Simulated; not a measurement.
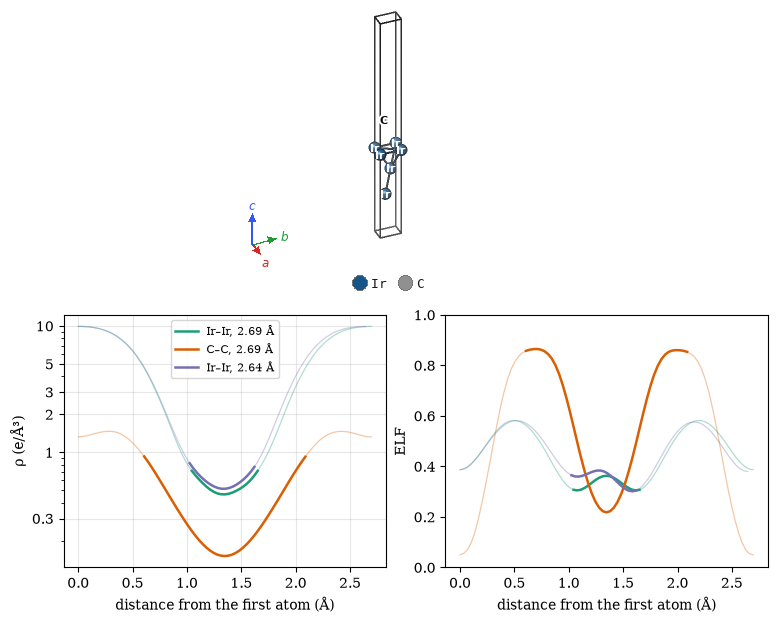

Figure. Ir₃C (slab). Valence charge density (pseudo) and electron localisation function along straight lines between neighbouring atoms. Thin, pale parts lie inside the atomic spheres. The structure is drawn too.

A point of a scan over the structure, not its minimum; not relaxed (largest force 0.8 eV/Å); PAW files of the earlier set (soft_1); the program warned that a starting moment wasn't kept; spin-polarised.

All numbers below come from DFT LDA, scalar-relativistic, plane waves, PAW.

In a PAW calculation such maps are meaningful between the atoms, not at the nuclei.

```
CELL_PARAMETERS angstrom
2.69465 0.00000 0.00000
-1.34733 2.33364 0.00000
0.00000 0.00000 21.27695
ATOMIC_POSITIONS crystal
Ir 0.66667 0.33333 0.18800
Ir 0.33333 0.66667 0.28850
Ir 0.00000 0.00000 0.38901
C 0.77778 0.22222 0.54082
```

Compare the contacts.

Answer. Ir–Ir (2.69 Å): ρ at the midpoint is about 0.47 e/Å³; the ELF is about 0.35 at the midpoint.
C–C (2.69 Å): the density is about 0.15 e/Å³ at the midpoint; the ELF peaks at about 0.85 in the valence shell of C, 0.7 Å from its nucleus, and drops to about 0.20 between the two atoms.
Ir–Ir (2.64 Å): ρ at the midpoint is about 0.52 e/Å³; the ELF is about 0.40 at the midpoint.

The LDA single point behind this (4 atoms in its input) took 2.2 min (wall time) on one thread of Arm Neoverse V1, with a peak memory of 0.51 GiB. Launch command: `dft run input.yaml --threads 1 --pin off --max-ram 3072MiB --backend cpu --events-out ev --progress --plain --runs-dir out`. The host was shared, so the time is rough. The program was a development build.
